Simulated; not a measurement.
# Mg: Eliashberg function

Mg (space group Fm3̄m, No. 225), with a = 4.435 Å. Computed with LDA: phonons by linear response on 4 × 4 × 4 wavevectors.

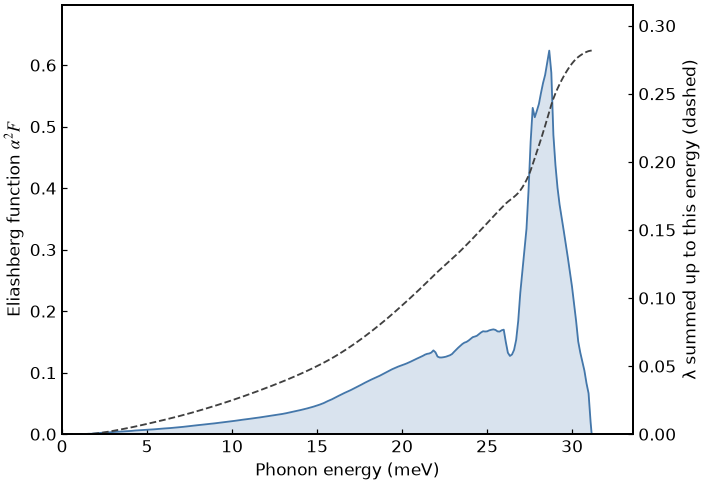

α²F counts the phonons at each energy, weighted by how strongly they scatter electrons at the Fermi level; λ is twice the integral of α²F(ω)/ω. The dashed line ends at λ = 0.28. Half of it comes from phonons under 23.9 meV, although α²F peaks at 28.7 meV: each phonon counts with one over its energy. The logarithmic mean of the phonon energies, weighted by the coupling, is 20.1 meV.

Mg normally takes another structure (P6₃/mmc).

The underlying crystal structure is not the ambient form of Mg, or its cell was measured under non-ambient conditions.

Measured cost: 1.9 min on 4 threads of Arm Neoverse V2, shared host (DFPT phonons and electron-phonon coupling, LDA, Mg, 1 atom, k-mesh 12×12×12, cutoff 1142.9 eV, q-mesh 4×4×4).
